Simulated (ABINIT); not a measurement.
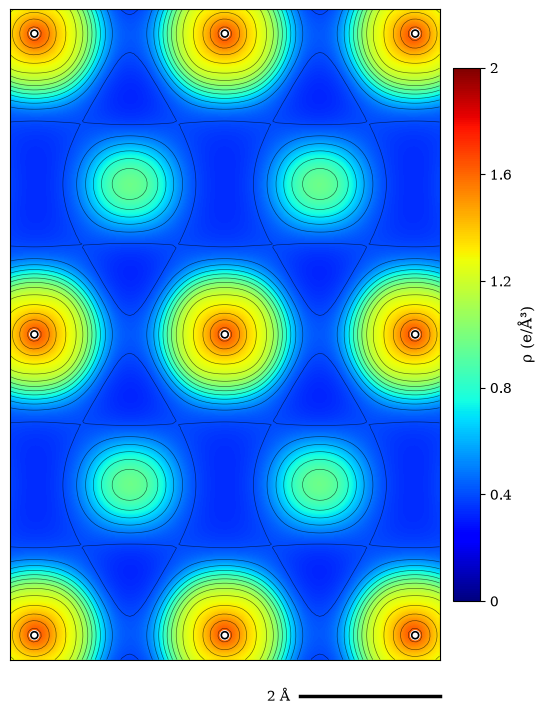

The picture shows: Os. Valence charge density (pseudo) on the (010) plane of the conventional cell. Circles mark the nuclei in the plane (Os).

Space group P6₃/mmc; computed pressure about 2 GPa in this cell.

All numbers below come from ABINIT Kohn-Sham DFT of a periodic cell, r2SCAN, JTH PAW PBE v2.0 (ABINIT).

In a PAW calculation such maps are meaningful between the atoms, not at the nuclei.

Input file:

```
# Pseudopotentials
pp_dirpath "./"
pseudos "Os.GGA_PBE-JTH.xml"

# Structure
acell 3*1.0
rprim
     5.1667001973     0.0000000000     0.0000000000
    -2.5833500987     4.4744936247     0.0000000000
     0.0000000000     0.0000000000     8.1630499405
ntypat 1
znucl 76
natom 2
typat 1 1
xred
     0.6666666667     0.3333333333     0.7500000000
     0.3333333333     0.6666666667     0.2500000000

# Plane-wave basis
ecut 489.804952 eV
pawecutdg 36.0

# k points
kptopt 1
ngkpt 14 14 8
nshiftk 1
shiftk 0.0 0.0 0.0

# Exchange and correlation
ixc -497498
usekden 1
pawxcdev 0

# Bands and occupations
nband 12
occopt 3
tsmear 0.05 eV

# SCF cycle
nstep 100
tolvrs 1.0e-7

# Output
iomode 3
prtwf 0
prteig 0
prtebands 0
enunit 2
prtden 1
prtvha 1
prtvclmb 1
prtpot 1
```

Run with:

```sh
abinit run.abi > log 2>&1
```

Below, planes, directions and counts refer to the conventional cell (a = 2.73 Å, b = 2.73 Å, c = 4.32 Å, α = 90.00°, β = 90.00°, γ = 120.00°).

### Interpret the plot.

The plane passes through Os nuclei.
Atoms just off the plane (Os, 0.8 Å away) can leave unmarked features too.
Os–Os (2.73 Å): the density is about 0.42 e/Å³ at the midpoint.
Between the atoms the lowest density in this plane is 0.32 e/Å³.

The r2SCAN single point behind this (2 atoms in its input) took 71 s (wall time) on one thread of Arm Neoverse V1. The host was shared with other jobs, which can slow a run.
